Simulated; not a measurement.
This input was run:

```
crystal:
  lattice:
    - [5.0384889274, 0.0, 0.0]
    - [0.0, 6.0558342857, 0.0]
    - [0.0, 0.0, 24.1226674108]
  atoms:
    - { symbol: F, position: [0.25, 0.8583307755, 0.3109108903] }
    - { symbol: Tl, position: [0.25, 0.2576334942, 0.3258048779] }
    - { symbol: Tl, position: [0.75, 0.7423665058, 0.3306955844] }
    - { symbol: F, position: [0.75, 0.1416692245, 0.3455895721] }
    - { symbol: F, position: [0.25, 0.1416692245, 0.4254107361] }
    - { symbol: Tl, position: [0.25, 0.7423665058, 0.4403047238] }
    - { symbol: Tl, position: [0.75, 0.2576334942, 0.4451954303] }
    - { symbol: F, position: [0.75, 0.8583307755, 0.460089418] }
    - { symbol: F, position: [0.25, 0.8583307755, 0.539910582] }
    - { symbol: Tl, position: [0.25, 0.2576334942, 0.5548045697] }
    - { symbol: Tl, position: [0.75, 0.7423665058, 0.5596952762] }
    - { symbol: F, position: [0.75, 0.1416692245, 0.5745892639] }
    - { symbol: F, position: [0.25, 0.1416692245, 0.6544104279] }
    - { symbol: Tl, position: [0.25, 0.7423665058, 0.6693044156] }
    - { symbol: Tl, position: [0.75, 0.2576334942, 0.6741951221] }
    - { symbol: F, position: [0.75, 0.8583307755, 0.6890891097] }
basis:
  ecutwfc: 420
kpoints:
  mp_grid: { grid: [5, 5, 1] }
hamiltonian:
  xc: pbesol
scf:
  occupations: { method: gaussian, width: 0.05 }
output:
  forces: true
  eigenvalues: true
efield:
  axis: 3
  dipole_correction: true
  ramp_width: 0.04
```

Launched with:
```bash
dft run input.yaml --threads 4 --pin off --max-ram 10240MiB --backend cpu --events-out ev --progress --plain --runs-dir out
```

What does the potential across the slab give for the band edges against vacuum?

From the vacuum level at the right face the ionisation potential is 6.11 eV and the electron affinity 3.02 eV; the left face gives the same. The slab's gap, their difference before rounding, is 3.09 eV. The two vacuum levels agree, so the slab has no net dipole along its normal. The outermost atoms are 9.1 Å apart, which leaves 15.0 Å of vacuum in a cell 24.1 Å high.

The atoms aren't at rest in this cell (largest force 0.3 eV/Å), so the relaxed material can differ. Spin-orbit coupling is left out, which matters for Tl.

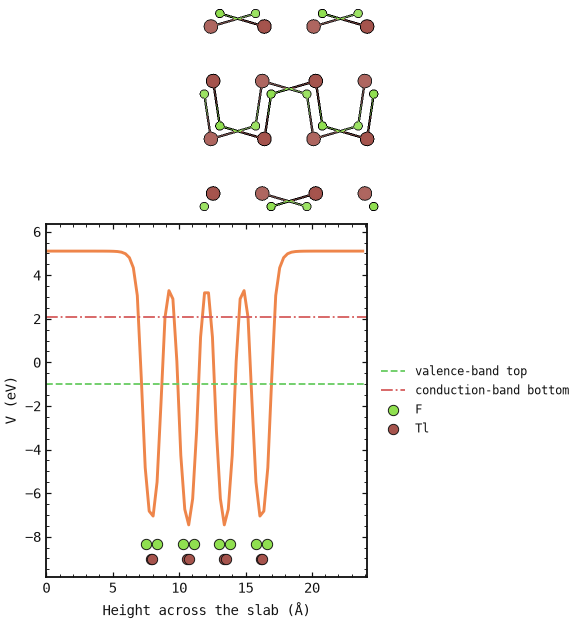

Plane-averaged electrostatic potential energy of an electron across the slab; circles at the bottom mark the heights of the atoms. The structure is drawn too.

Time and hardware: the PBEsol single point behind this (16 atoms in its input) took 24 s on 4 threads of Arm Neoverse V1, with a peak memory of 1.7 GiB. The host was shared, so the time is rough. The program was a development build.
